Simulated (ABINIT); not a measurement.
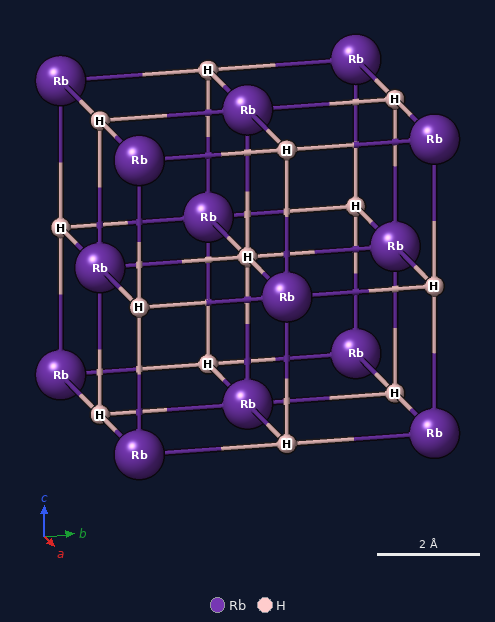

Fig. 1: The structure (ball-and-stick view of the cell 4 times as large as that of the calculation, set on its symmetry axes, seen slightly off an axis). Near neighbours in the crystal (not all of them lie inside the picture): Rb has 6 H at 3.02 Å; H has 6 Rb at 3.02 Å.

**RbH: positron calculation (part 1 of 2)**

System: RbH (Fm-3m, 2 atoms in the cell).
Method: Kohn-Sham DFT of a periodic cell, LDA, JTH PAW LDA v2.0, no spin polarisation (ABINIT 10.8.3).

The structure derives from an entry of the Crystallography Open Database.

The program's output
```
.Version 10.8.3 of ABINIT
 DATASET    1 : space group Fm -3 m (#225); Bravais cF (face-center cubic)
================================================================================
 Values of the parameters that define the memory need for DATASET  1.
     intxc =       0    ionmov =       0      iscf =      17    lmnmax =      13
     lnmax =       5     mgfft =      32  mpssoang =       3    mqgrid =    3001
     natom =       2  nloc_mem =       2    nspden =       1   nspinor =       1
    nsppol =       1      nsym =      48    n1xccc =       1    ntypat =       2
    occopt =       3   xclevel =       1
       mpw =        1484          nfft =       32768          nkpt =          16
 PAW method is used; the additional fine FFT grid is defined by:
   mgfftf=        48    nfftf =    110592
================================================================================
================================================================================

 DATASET    2 : space group Fm -3 m (#225); Bravais cF (face-center cubic)
================================================================================
 Values of the parameters that define the memory need for DATASET  2.
     intxc =       0    ionmov =       0      iscf =      17    lmnmax =      13
     lnmax =       5     mgfft =      32  mpssoang =       3    mqgrid =    3001
     natom =       2  nloc_mem =       2    nspden =       1   nspinor =       1
    nsppol =       1      nsym =      48    n1xccc =       1    ntypat =       2
    occopt =       2   xclevel =       1
       mpw =         730          nfft =       32768          nkpt =           1
 PAW method is used; the additional fine FFT grid is defined by:
   mgfftf=        48    nfftf =    110592
================================================================================
================================================================================

--------------------------------------------------------------------------------
------------- Echo of variables that govern the present computation ------------
--------------------------------------------------------------------------------
 -outvars: echo values of preprocessed input variables --------
            acell      1.8897261259E+00  1.8897261259E+00  1.8897261259E+00 Bohr
              amu      8.54678000E+01  1.00794000E+00
             ecut      1.90000000E+01 Hartree
           getden1          0
           getden2          1
              ixc           7
      ixcpositron1          1
      ixcpositron2         31
           jdtset        1    2
           kptopt1          1
           kptopt2          0
         kptrlatt        6    0    0      0    6    0      0    0    6
          kptrlen1     4.84012186E+01
          kptrlen2     3.00000000E+01
            natom           2
            nband1          9
            nband2          1
           ndtset           2
            ngfft          32      32      32
          ngfftdg          48      48      48
             nkpt1         16
             nkpt2          1
            nline1          4
            nline2         10
           nnsclo1          0
           nnsclo2          2
            nstep          80
             nsym          48
           ntypat           2
           occopt1          3
           occopt2          2
        optforces1          2
        optforces2          0
        optstress1          1
        optstress2          0
        pawecutdg      3.80000000E+01 Hartree
         positron1          0
         positron2          1
           prtden1          1
           prtden2          0
        prtebands           0
           prteig           0
            prtwf           0
            rprim      0.0000000000E+00  3.0185000000E+00  3.0185000000E+00
                       3.0185000000E+00  0.0000000000E+00  3.0185000000E+00
                       3.0185000000E+00  3.0185000000E+00  0.0000000000E+00
           shiftk1     0.00000000E+00  0.00000000E+00  0.00000000E+00
           shiftk2     5.00000000E-01  5.00000000E-01  5.00000000E-01
          spgroup         225
           toldfe1     0.00000000E+00 Hartree
           toldfe2     1.00000000E-07 Hartree
           tolvrs1     1.00000000E-10
           tolvrs2     0.00000000E+00
           tsmear1     1.83747000E-03 Hartree
           tsmear2     1.00000000E-02 Hartree
            typat      1  2
           useylm           1
           xangst      0.0000000000E+00  0.0000000000E+00  0.0000000000E+00
                       3.0185000000E+00  3.0185000000E+00  3.0185000000E+00
            xcart      0.0000000000E+00  0.0000000000E+00  0.0000000000E+00
                       5.7041383111E+00  5.7041383111E+00  5.7041383111E+00
             xred      0.0000000000E+00  0.0000000000E+00  0.0000000000E+00
                       5.0000000000E-01  5.0000000000E-01  5.0000000000E-01
            znucl       37.00000    1.00000

================================================================================

 chkinp: Checking input parameters for consistency, jdtset=   1.

 chkinp: Checking input parameters for consistency, jdtset=   2.

================================================================================
== DATASET  1 ==================================================================

--- !DatasetInfo
iteration_state: {dtset: 1, }
dimensions: {natom: 2, nkpt: 16, mband: 9, nsppol: 1, nspinor: 1, nspden: 1, mpw: 1484, }
cutoff_energies: {ecut:  19.0, pawecutdg:  38.0, }
electrons: {nelect:   1.00000000E+01, charge:   0.00000000E+00, occopt:   3.00000000E+00, tsmear:   1.83747000E-03, }
meta: {optdriver: 0, ionmov: 0, optcell: 0, iscf: 17, paral_kgb: 0, }
...

 Exchange-correlation functional for the present dataset will be:
  LDA: Perdew-Wang 92 LSD fit to Ceperley-Alder data - ixc=7
  J.P.Perdew and Y.Wang, PRB 45, 13244 (1992)

 Real(R)+Recip(G) space primitive vectors, cartesian coordinates (Bohr,Bohr^-1):
 R(1)=  0.0000000  5.7041383  5.7041383  G(1)= -0.0876557  0.0876557  0.0876557
 R(2)=  5.7041383  0.0000000  5.7041383  G(2)=  0.0876557 -0.0876557  0.0876557
 R(3)=  5.7041383  5.7041383  0.0000000  G(3)=  0.0876557  0.0876557 -0.0876557
 Unit cell volume ucvol=  3.7119331E+02 bohr^3
 Angles (23,13,12)=  6.00000000E+01  6.00000000E+01  6.00000000E+01 degrees

 Coarse grid specifications (used for wave-functions):

 getcut: wavevector=  0.0000  0.0000  0.0000  ngfft=  32  32  32
         ecut(hartree)=     19.000   => boxcut(ratio)=   2.02164

 Fine grid specifications (used for densities):

 getcut: wavevector=  0.0000  0.0000  0.0000  ngfft=  48  48  48
         ecut(hartree)=     38.000   => boxcut(ratio)=   2.14427

--- Pseudopotential description ------------------------------------------------
- pspini: atom type   1  psp file is ./Rb.LDA_PW-JTH.xml
 Pseudopotential format is: paw10
 basis_size (lnmax)=  5 (lmn_size= 13), orbitals=   0   0   1   1   2
 Spheres core radius: rc_sph= 2.31324876
 Shapefunction is BESSEL type: shapef(r,l)=aa(1,l)*jl(q(1,l)*r)+aa(2,l)*jl(q(2,l)*r)
 Radius for shape functions =  1.75956284
 Compensation charge density is not taken into account in XC energy/potential

- pspini: atom type   2  psp file is ./H.LDA_PW-JTH.xml
 Pseudopotential format is: paw10
 basis_size (lnmax)=  3 (lmn_size=  5), orbitals=   0   0   1
 Spheres core radius: rc_sph= 0.99495033
 Shapefunction is SIN type: shapef(r)=[sin(pi*r/rshp)/(pi*r/rshp)]**2
 Radius for shape functions =  0.79672474
 Compensation charge density is not taken into account in XC energy/potential

   4.98710489E+02                                ecore*ucvol(ha*bohr**3)
--------------------------------------------------------------------------------

================================================================================

--- !BeginCycle
iteration_state: {dtset: 1, }
solver: {iscf: 17, nstep: 80, nline: 4, wfoptalg: 10, }
tolerances: {tolvrs: 1.00E-10, }
...

     iter   Etot(hartree)      deltaE(h)  residm     nres2
 ETOT  1  -25.076069271805    -2.508E+01 2.837E-02 5.323E+00
 ETOT  2  -25.078803017126    -2.734E-03 3.893E-03 5.669E-01
 ETOT  3  -25.076827866198     1.975E-03 7.829E-04 1.234E-01
 ETOT  4  -25.076738949662     8.892E-05 5.565E-04 2.962E-02
 ETOT  5  -25.076798397458    -5.945E-05 2.451E-04 5.180E-04
 ETOT  6  -25.076801881747    -3.484E-06 1.953E-04 1.409E-04
 ETOT  7  -25.076801752254     1.295E-07 7.060E-05 1.834E-06
 ETOT  8  -25.076801780172    -2.792E-08 4.694E-05 2.528E-07
 ETOT  9  -25.076801779557     6.154E-10 1.656E-05 2.903E-08
 ETOT 10  -25.076801779462     9.463E-11 1.084E-05 3.380E-09
 ETOT 11  -25.076801779459     3.499E-12 5.566E-06 9.067E-10
 ETOT 12  -25.076801779456     2.309E-12 4.703E-06 6.554E-11

 At SCF step   12       nres2   =  6.55E-11 < tolvrs=  1.00E-10 =>converged.

 Cartesian components of stress tensor (hartree/bohr^3)
  sigma(1 1)=  4.83623650E-05  sigma(3 2)=  0.00000000E+00
  sigma(2 2)=  4.83623650E-05  sigma(3 1)=  0.00000000E+00
  sigma(3 3)=  4.83623650E-05  sigma(2 1)=  0.00000000E+00

--- !ResultsGS
iteration_state: {dtset: 1, }
comment   : Summary of ground state results
lattice_vectors:
- [  0.0000000,   5.7041383,   5.7041383, ]
- [  5.7041383,   0.0000000,   5.7041383, ]
- [  5.7041383,   5.7041383,   0.0000000, ]
lattice_lengths: [   8.06687,    8.06687,    8.06687, ]
lattice_angles: [ 60.000,  60.000,  60.000, ] # degrees, (23, 13, 12)
lattice_volume:   3.7119331E+02
convergence: {deltae:  2.309E-12, res2:  6.554E-11, residm:  4.703E-06, diffor: null, }
etotal    :  -2.50768018E+01
entropy   :   0.00000000E+00
fermie    :  -1.37988481E-02
cartesian_stress_tensor: # hartree/bohr^3
- [  4.83623650E-05,   0.00000000E+00,   0.00000000E+00, ]
- [  0.00000000E+00,   4.83623650E-05,   0.00000000E+00, ]
- [  0.00000000E+00,   0.00000000E+00,   4.83623650E-05, ]
pressure_GPa:  -1.4229E+00
xred      :
- [  0.0000E+00,   0.0000E+00,   0.0000E+00, Rb]
- [  5.0000E-01,   5.0000E-01,   5.0000E-01,  H]
cartesian_forces: # hartree/bohr
- [ -0.00000000E+00,  -0.00000000E+00,  -0.00000000E+00, ]
- [ -0.00000000E+00,  -0.00000000E+00,  -0.00000000E+00, ]
force_length_stats: {min:   0.00000000E+00, max:   0.00000000E+00, mean:   0.00000000E+00, }
...

 Integrated electronic density in atomic spheres:
 ------------------------------------------------
 Atom  Sphere_radius  Integrated_density
    1        2.31325          6.89424244
    2        0.99495          0.38785583

================================================================================

 ----iterations are completed or convergence reached----

 Mean square residual over all n,k,spin=   49.820E-09; max=  47.028E-07
 reduced coordinates (array xred) for    2 atoms
       0.000000000000      0.000000000000      0.000000000000
       0.500000000000      0.500000000000      0.500000000000
 rms dE/dt=  0.0000E+00; max dE/dt=  0.0000E+00; dE/dt below (all hartree)
    1       0.000000000000      0.000000000000      0.000000000000
    2       0.000000000000      0.000000000000      0.000000000000

 cartesian coordinates (angstrom) at end:
    1      0.00000000000000     0.00000000000000     0.00000000000000
    2      3.01850000000000     3.01850000000000     3.01850000000000

 cartesian forces (hartree/bohr) at end:
    1     -0.00000000000000    -0.00000000000000    -0.00000000000000
    2     -0.00000000000000    -0.00000000000000    -0.00000000000000
 frms,max,avg= 0.0000000E+00 0.0000000E+00   0.000E+00  0.000E+00  0.000E+00 h/b
```

The ABINIT run behind this (2 atoms in its input) took 6.5 s (wall time) on one thread of Arm Neoverse V2. Command: `abinit run.abi > log 2>&1`. The host was shared, so the time is rough.
